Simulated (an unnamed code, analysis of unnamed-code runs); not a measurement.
## Mg2TiO4 (Imma), V_Mg hop (3.5 Å): attempt frequency at charge −2

Aim: the prefactor of a hop in Mg2TiO4 (Imma) (V_Mg hop (3.5 Å), charge −2) from the modes of the moving atom at the start and at the top of a path found beforehand. Model: a cell of 56 host atoms with 1 Mg taken out.

Method: plane-wave PAW DFT, PBEsol; finite-difference force constants of the moving atom alone, in the unnamed code.

## 1. Set-up

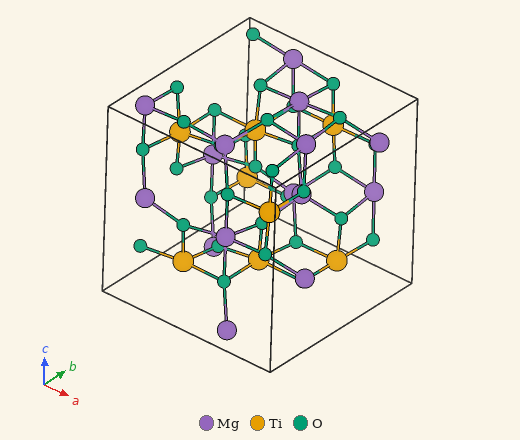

The cell as given, from a free direction (magnesium purple, titanium orange, oxygen teal).

The cell holds 55 atoms: 15 Mg, 8 Ti and 32 O. Cell: a = 8.408 Å, b = 8.408 Å, c = 8.478 Å, α = 90.0°, β = 90.0°, γ = 89.7°. It derives from Mg2TiO4 (space group Imma). Nearest the centre at fractional (0.938, 0.562, 0.307): O50 at 1.12 Å, Mg13 at 1.78 Å, O39 at 2.35 Å, O55 at 2.40 Å, O31 at 2.45 Å, Ti21 at 2.62 Å, Ti19 at 2.66 Å, Mg8 at 2.66 Å. The cell carries charge −2.

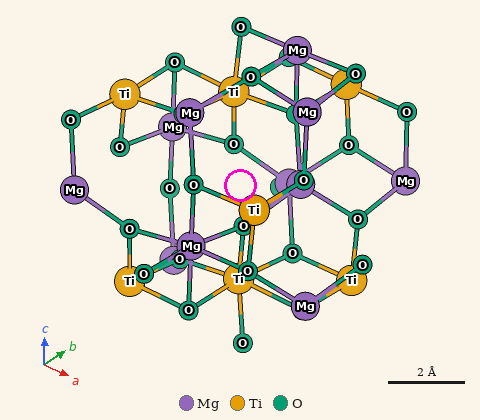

The atoms within 5 Å of the centre. A ring marks the middle of the ideal hop wherever no atom is near it.

The cell's shortest repeat is 8.4 Å.

## 2. Vibrations of the moving atom at the start point

Harmonic transition-state theory takes the prefactor from the modes at the minimum and at the top. Only the moving atom is displaced, by 0.02 Å, which takes six displaced runs and a reference; the host's atoms are held.

qm2.start.modes/input.yaml

```yaml
crystal:
  lattice:
    - [5.93160526, 5.95895149, 0.0]
    - [-5.93160526, 5.95895149, 0.0]
    - [0.0, 0.0, 8.47824647]
  atoms:
    - { symbol: Mg, position: [0.36908866, 0.37482079, 0.13466152] }
    - { symbol: Mg, position: [0.37513414, 0.87438209, 0.63354454] }
    - { symbol: Mg, position: [0.87596349, 0.37360861, 0.64366056] }
    - { symbol: Mg, position: [0.87485047, 0.88045283, 0.13462213] }
    - { symbol: Mg, position: [0.24986762, -5.586e-05, 0.2502683] }
    - { symbol: Mg, position: [0.24982225, 0.49991287, 0.7502463] }
    - { symbol: Mg, position: [0.74983341, -6.865e-05, 0.75026962] }
    - { symbol: Mg, position: [-0.005493, 0.25527257, 0.25281023] }
    - { symbol: Mg, position: [-0.00123192, 0.7488562, 0.75027593] }
    - { symbol: Mg, position: [0.5009141, 0.25100512, 0.75024488] }
    - { symbol: Mg, position: [0.50519597, 0.7445828, 0.24769154] }
    - { symbol: Mg, position: [0.12453896, 0.12546749, 0.86699586] }
    - { symbol: Mg, position: [0.13058452, 0.62506512, 0.36585559] }
    - { symbol: Mg, position: [0.62486429, 0.11939862, 0.36590798] }
    - { symbol: Mg, position: [0.62369777, 0.6262084, 0.85682656] }
    - { symbol: Ti, position: [0.24910139, 0.25284178, 0.50090057] }
    - { symbol: Ti, position: [0.25041735, 0.74697707, -0.00036082] }
    - { symbol: Ti, position: [0.74594187, 0.26026108, 0.00841835] }
    - { symbol: Ti, position: [0.75354816, 0.73958672, 0.49212466] }
    - { symbol: Ti, position: [-0.00327426, 0.00044631, 0.50082015] }
    - { symbol: Ti, position: [-0.01044636, 0.5036062, 0.00835424] }
    - { symbol: Ti, position: [0.50293762, -0.00077308, -0.00030862] }
    - { symbol: Ti, position: [0.51008465, 0.49608012, 0.49215128] }
    - { symbol: O, position: [0.01154665, 0.23826811, 0.49941879] }
    - { symbol: O, position: [0.01209791, 0.74038403, 0.99882705] }
    - { symbol: O, position: [0.50934769, 0.23765281, 0.99880185] }
    - { symbol: O, position: [0.5140216, 0.73581451, 0.49757244] }
    - { symbol: O, position: [0.23740725, 0.01243872, 0.49776592] }
    - { symbol: O, position: [0.24120685, 0.5168021, 0.99483171] }
    - { symbol: O, position: [0.73302644, 0.00851102, 0.99472794] }
    - { symbol: O, position: [0.73631016, 0.5135043, 0.51047458] }
    - { symbol: O, position: [0.00868606, 0.00864477, 0.27412023] }
    - { symbol: O, position: [0.01092985, 0.50855692, 0.77344154] }
    - { symbol: O, position: [0.50411194, 0.00691937, 0.77281807] }
    - { symbol: O, position: [0.48784959, 0.50734154, 0.27907735] }
    - { symbol: O, position: [0.24104281, 0.24103785, 0.27405505] }
    - { symbol: O, position: [0.24269141, 0.745445, 0.77267516] }
    - { symbol: O, position: [0.74105704, 0.23874783, 0.77333018] }
    - { symbol: O, position: [0.7424499, 0.7618566, 0.27908296] }
    - { symbol: O, position: [0.25700281, 0.25437528, 0.72783796] }
    - { symbol: O, position: [0.25866811, 0.75883259, 0.22646916] }
    - { symbol: O, position: [0.75727624, 0.23798952, 0.22142472] }
    - { symbol: O, position: [0.75863185, 0.76108522, 0.72720137] }
    - { symbol: O, position: [0.25848943, 0.48305638, 0.50566392] }
    - { symbol: O, position: [0.26226449, 0.98738459, 0.00275788] }
    - { symbol: O, position: [0.76330425, 0.48632873, -0.00990988] }
    - { symbol: O, position: [0.76666172, 0.9913528, 0.50581032] }
    - { symbol: O, position: [0.48867228, 0.49130803, 0.72707148] }
    - { symbol: O, position: [0.4910181, 0.99122517, 0.22640221] }
    - { symbol: O, position: [1.01185596, 0.49255259, 0.22144329] }
    - { symbol: O, position: [0.99555527, 0.99296274, 0.72770449] }
    - { symbol: O, position: [0.48760877, 0.2594714, 0.5017] }
    - { symbol: O, position: [0.48815811, 0.76159032, 0.00108021] }
    - { symbol: O, position: [0.98569688, 0.26409016, 0.00293908] }
    - { symbol: O, position: [0.99031962, 0.76221718, 0.50170684] }
  symmetry: { detect: false }
total_charge: -2
basis:
  ecutwfc: 420
  xc_grid: 2
hamiltonian:
  xc: pbesol
kpoints:
  mp_grid: { grid: [1, 1, 1], shift: [0.25, 0.25, 0.25] }
scf:
  occupations: { method: fixed }
  max_iter: 150
phonons:
  supercell: [1, 1, 1]
  displaced_sites: [12]
  amplitude: 0.02
```

Run with:

```
$ dft run input.yaml --threads 4 --pin off --max-ram 14131MiB --backend cpu --events-out ev --progress --plain --runs-dir out
```

Numbers of over 12 decimals in the logs are rounded to 6 here.

Output:

```text
[... repeated set-up lines and file paths are left out, and long positions are rounded to six places ...]
Engine: dft, aarch64-unknown-linux-gnu
Pseudopotentials: kind: paw
Pseudopotential: Mg, paw, valence charge 10, recommended cutoff 420 eV (normal), Mg.paw
Pseudopotential: Ti, paw, valence charge 12, recommended cutoff 420 eV (normal), Ti.paw
Pseudopotential: O, paw, valence charge 6, recommended cutoff 420 eV (normal), O.paw
Functional definition: PBEsol
  exchange = pbesol_x
  correlation = pbesol_c
Crystal: 55 atoms, lattice volume = 599.347 Å³
Basis set: ecut = 420 eV, 11701 PW (Γ), exchange–correlation on 120×120×120 points (8 copies of the dense FFT grid, shifted against one another)
Bands: 275, of which v1, the nominal top of the filled ones, is band 220 counted from 1 (219 counted from 0)
Symmetry: 1 space group operations
k-points: 1
Non-local potential: Mg, projectors of the file, l = 0: 3, l = 1: 2, l = 2: 1
Non-local potential: Ti, projectors of the file, l = 0: 3, l = 1: 2, l = 2: 3, l = 3: 1
Non-local potential: O, projectors of the file, l = 0: 2, l = 1: 2, l = 2: 1
PAW form: soft (Blöchl's): semilocal exchange-correlation on the pseudo side does not see the compensation charge
PAW frozen core: Mg, regenerated for the run's functional, and the local potential with it (the file was generated under x = pbe(κ = 0.804, μ = 0.219515), c = pbe(β = 0.066725))
PAW frozen core: Ti, regenerated for the run's functional, and the local potential with it (the file was generated under x = pbe(κ = 0.804, μ = 0.219515), c = pbe(β = 0.066725))
PAW frozen core: O, regenerated for the run's functional, and the local potential with it (the file was generated under x = pbe(κ = 0.804, μ = 0.219515), c = pbe(β = 0.066725))
PAW one-centre angular grid: Mg, 110 points (default); XC on 64 Gauss nodes
PAW one-centre angular grid: Ti, 590 points (default); XC on 64 Gauss nodes
PAW one-centre angular grid: O, 110 points (default); XC on 64 Gauss nodes
Initial density: superposition of atomic densities (neutral atoms scaled as one to the charged cell's electrons: chi_scale 0, normalization atom), corrected by the library's trained network
Initial wavefunctions: pseudopotential atomic-orbital guess
Functional: x = pbesol(κ = 0.804, μ = 0.123457), c = pbesol(β = 0.046)
SCF iter   1: F=—  HF=-66479.426600 eV  |F-HF|=—  |Δ(HF+E_count)|=         —  Δρ=2.09e-2  dr2=1.81e0  ethr=1.77e-3  ⟨swp⟩=4.0  Hψ=952  notcnv=0  defer=51
preconditioner: auto → Resta (q_TF=auto, 2.591 Å⁻¹)  ε∞=5.6  [insulator: Δε(μ)=2.994 eV  Ē_g=11.343 eV  n_scr=178 (ndim 8)  ℏωp=24.3 eV  f_vac=0.050  ε∞_Penn≈5.6]
SCF iter   2: F=—  HF=-66478.824944 eV  |F-HF|=—  |Δ(HF+E_count)|=   6.02e-1  Δρ=6.72e-3  dr2=2.53e-1  ethr=4.11e-4  ⟨swp⟩=2.0  Hψ=415  notcnv=0  defer=51
SCF iter   3: F=—  HF=-66478.766128 eV  |F-HF|=—  |Δ(HF+E_count)|=   5.88e-2  Δρ=3.45e-3  dr2=8.52e-2  ethr=5.74e-5  ⟨swp⟩=3.0  Hψ=425  notcnv=0  defer=53
SCF iter   4: F=—  HF=-66478.753149 eV  |F-HF|=—  |Δ(HF+E_count)|=   1.30e-2  Δρ=1.45e-3  dr2=1.56e-2  ethr=1.94e-5  ⟨swp⟩=2.0  Hψ=322  notcnv=0  defer=53
SCF iter   5: F=—  HF=-66478.750820 eV  |F-HF|=—  |Δ(HF+E_count)|=   2.33e-3  Δρ=6.50e-4  dr2=2.73e-3  ethr=3.55e-6  ⟨swp⟩=2.0  Hψ=322  notcnv=0  defer=53
SCF iter   6: F=—  HF=-66478.750521 eV  |F-HF|=—  |Δ(HF+E_count)|=   2.99e-4  Δρ=2.69e-4  dr2=5.22e-4  ethr=6.21e-7  ⟨swp⟩=2.0  Hψ=342  notcnv=0  defer=53
SCF iter   7: F=—  HF=-66478.750563 eV  |F-HF|=—  |Δ(HF+E_count)|=   4.28e-5  Δρ=1.31e-4  dr2=1.25e-4  ethr=1.19e-7  ⟨swp⟩=2.0  Hψ=378  notcnv=0  defer=51
SCF iter   8: F=—  HF=-66478.750553 eV  |F-HF|=—  |Δ(HF+E_count)|=   1.09e-5  Δρ=4.89e-5  dr2=2.04e-5  ethr=2.85e-8  ⟨swp⟩=2.0  Hψ=324  notcnv=0  defer=51
SCF iter   9: F=—  HF=-66478.749279 eV  |F-HF|=—  |Δ(HF+E_count)|=   1.27e-3  Δρ=1.99e-5  dr2=2.94e-6  ethr=4.65e-9  ⟨swp⟩=2.0  Hψ=487  notcnv=0  defer=51
SCF iter  10: F=—  HF=-66478.749282 eV  |F-HF|=—  |Δ(HF+E_count)|=   2.19e-6  Δρ=1.05e-5  dr2=7.85e-7  ethr=6.68e-10  ⟨swp⟩=2.0  Hψ=349  notcnv=0  defer=51
[...]
SCF 1 converged in 15 iterations: F = -66478.749282 eV  dr2 = 4.29e-10
  greatest PAW one-centre occupation: 1.000 electrons in one spin orbital (limit 2), on the Mg atom at site 5 (counted from 0), in its partial waves of l = 0
Initial density: handed on by an earlier stage of this run
Initial wavefunctions: those handed on with the density
[...]
SCF 2 converged in 11 iterations: F = -66478.747406 eV  dr2 = 3.91e-11
[...]
SCF 3 converged in 8 iterations: F = -66478.747364 eV  dr2 = 3.16e-11
[...]
SCF 4 converged in 12 iterations: F = -66478.746851 eV  dr2 = 6.30e-11
[...]
SCF 5 converged in 8 iterations: F = -66478.746897 eV  dr2 = 2.96e-11
[...]
SCF iter  11: F=—  HF=-66478.746883 eV  |F-HF|=—  |Δ(HF+E_count)|=  4.37e-11  Δρ=1.26e-7  dr2=1.11e-10  ethr=1.00e-12  ⟨swp⟩=1.0  Hψ=224  notcnv=0  defer=11
SCF iter  12: F=-66478.746883 eV  HF=-66478.746883 eV  |F-HF|=2.91e-11  |Δ(HF+E_count)|=  4.37e-11  Δρ=9.16e-8  dr2=5.43e-11  ethr=1.00e-12  ⟨swp⟩=4.0  Hψ=745  notcnv=0
SCF 6 converged in 12 iterations: F = -66478.746883 eV  dr2 = 5.43e-11
iter 1 solved again at ethr=7.65e-10 eV; its pass at ethr=3.10e-3 eV (dr2=3.37e-6 eV) is discarded
SCF iter   1: F=—  HF=-66478.748008 eV  |F-HF|=—  |Δ(HF+E_count)|=         —  Δρ=6.92e-5  dr2=4.32e-6  ethr=7.65e-10  ⟨swp⟩=3.0  Hψ=922  notcnv=0  defer=23
SCF iter   2: F=—  HF=-66478.746796 eV  |F-HF|=—  |Δ(HF+E_count)|=   1.21e-3  Δρ=3.62e-5  dr2=1.23e-6  ethr=7.65e-10  ⟨swp⟩=2.0  Hψ=439  notcnv=0  defer=23
SCF iter   3: F=—  HF=-66478.746798 eV  |F-HF|=—  |Δ(HF+E_count)|=   1.50e-6  Δρ=1.02e-5  dr2=4.11e-7  ethr=2.79e-10  ⟨swp⟩=2.0  Hψ=439  notcnv=0  defer=23
SCF iter   4: F=—  HF=-66478.746798 eV  |F-HF|=—  |Δ(HF+E_count)|=   3.91e-8  Δρ=2.50e-6  dr2=2.59e-8  ethr=9.34e-11  ⟨swp⟩=2.0  Hψ=439  notcnv=0  defer=23
SCF iter   5: F=—  HF=-66478.746798 eV  |F-HF|=—  |Δ(HF+E_count)|=  2.91e-11  Δρ=1.40e-6  dr2=4.54e-9  ethr=5.88e-12  ⟨swp⟩=2.0  Hψ=439  notcnv=0  defer=23
SCF iter   6: F=—  HF=-66478.746798 eV  |F-HF|=—  |Δ(HF+E_count)|=   2.47e-9  Δρ=6.51e-7  dr2=1.77e-9  ethr=1.03e-12  ⟨swp⟩=2.0  Hψ=439  notcnv=0  defer=23
SCF iter   7: F=-66478.746798 eV  HF=-66478.746798 eV  |F-HF|=2.91e-11  |Δ(HF+E_count)|=  1.89e-10  Δρ=1.28e-7  dr2=9.18e-11  ethr=1.00e-12  ⟨swp⟩=3.0  Hψ=955  notcnv=0
SCF 7 converged in 7 iterations: F = -66478.746798 eV  dr2 = 9.18e-11
SCF converged after 15 iterations
Free energy (F): -66478.749282 eV
Harris-Foulkes:  -66478.749282 eV  (|F-HF|=2.04e-10)
Internal energy: -66478.749282 eV  (E = F + TS)
E sigma→0 (E₀):  -66478.749282 eV
Fermi energy:    6.826240 eV
--- Per-component energies (eV) ---
  E_band       = -6527.012573
  E_kinetic    = 8999.255330
  E_local      = -41586.280461  (includes V_loc(G=0)·N_el)
  E_nonlocal   = 3014.994545
  E_hartree    = 15250.402772
  E_xc         = -3590.751469
  E_vxc        = -4595.687385  (∫ρ·V_xc dr)
  E_paw        = -17249.186746  (= ΣΔE_a)
  E_vpaw       = -2860.179706  (= ΣTr[D̂ρ^β])
  E_aug_tail   = 0.080391  (compensation charges beyond the density's cutoff)
  E_ewald      = -31320.390865
  E_core_change = 3.127222  (= ΣΔE_core)
  E_smearing   = -0.000000  (= −TS)
  E_closure    = 0.000000  (closes the sum)
  E_deformation_potential = -33.233973  (in the stress; not in F)
  Σ components = -66478.749282   (vs F -66478.749282, Δ=0.00e0)
--- Forces (eV/Å), atoms counted from 1 ---
  atom   1  Mg     0.00017096     0.00167235    -0.00095494
  atom   2  Mg    -0.00164907     0.00012055    -0.00218334
  [... 1 atom left out ...]
  atom   4  Mg     0.00089117    -0.00532368     0.00116089
  [... 3 atoms left out ...]
  atom   8  Mg    -0.00484411     0.00058616     0.00120333
  [... 4 atoms left out ...]
  atom  13  Mg     0.00098741    -0.00105989     0.00169918
  [... 5 atoms left out ...]
  atom  19  Ti    -0.00422256     0.00098497    -0.00843892
  [... 1 atom left out ...]
  atom  21  Ti     0.00272271     0.00409743     0.00232255
  [... 3 atoms left out ...]
  atom  25  O     -0.00139911     0.00196958    -0.00065256
  [... 5 atoms left out ...]
  atom  31  O     -0.00032046     0.00098624     0.00114055
  [... 7 atoms left out ...]
  atom  39  O     -0.00116600     0.00273873     0.00081673
  [... 10 atoms left out ...]
  atom  50  O      0.00047040    -0.00240535    -0.00160285
  [... 4 atoms left out ...]
  atom  55  O     -0.00000223     0.00107047     0.00087209
  max |Σ_I F_I| component: 1.72e-6 eV/Å
--- Band table (eV) ---
  k-point 0: bands = ["-65.4248", "-65.4245", "-65.3921", "-65.3918", [... 267 left out ...] "15.8492", "15.8629", "15.9686", "16.1489"]
--- Phonons: 6 displaced members + reference (amplitude 0.02 Å, Σ member SCF iterations 58) ---
  symmetry images taken by strict's conditions (phonons.symmetry_images: auto; settled by no image being taken that strict refuses)
  force constants formed among 1 of 55 sites (Mg 12); the other 54 at rest. The modes move the named sites alone.
  the frequencies, the zero-point energy and the sums are of the block with the acoustic sum rule laid on its rows. Row sums over every site: 9.2e-5 eV/Å² at the most
  transpose residual: 2.3e-4 eV/Å²
  largest component of a force at the reference: 1.7e-3 eV/Å on a named site, 8.4e-3 eV/Å on a site at rest
  frequencies among the named sites at Γ of the cell (cm⁻¹): 322.16 365.06 374.77
  unstable modes among the named sites: 0
  frequencies as built, with no sum rule (cm⁻¹): 322.16 365.06 374.77
  zero-point energy: 0.065835 eV/cell   skipped modes (ω ≤ 0): 0
  not written: the harmonic force-constant file, the file of eigenvectors (these modes' are written with the force constants), the density of states and the dispersion, which are of every site
```

Elapsed: 76 s, on 4 threads of Arm Neoverse V1, shared host; peak memory 1.2 GiB.

Reading the cycles: dr2 is the Hartree energy of the density residual (eV), the measure of convergence; HF is the Harris–Foulkes estimate of the energy, which meets the free energy F at convergence.

This step gave:

```
free energy                : -66478.7493 eV
frequencies of moving atom : 322.2, 365.1, 374.8 cm⁻¹ (negative: imaginary)
```

The three modes are 322, 365 and 375 cm⁻¹: all real, a minimum for this atom with the others held.

[end of part 1 of 2]

[Logs are printed without paths, hosts, clocks, repeated set-up lines and the standing remarks that a program may print on its own settings, such as how far it seeks lower states.]

[Hosts, paths, dates, database ids (printed as entryN), source tags and the programs' standing remarks are cut or masked in the printed files.]
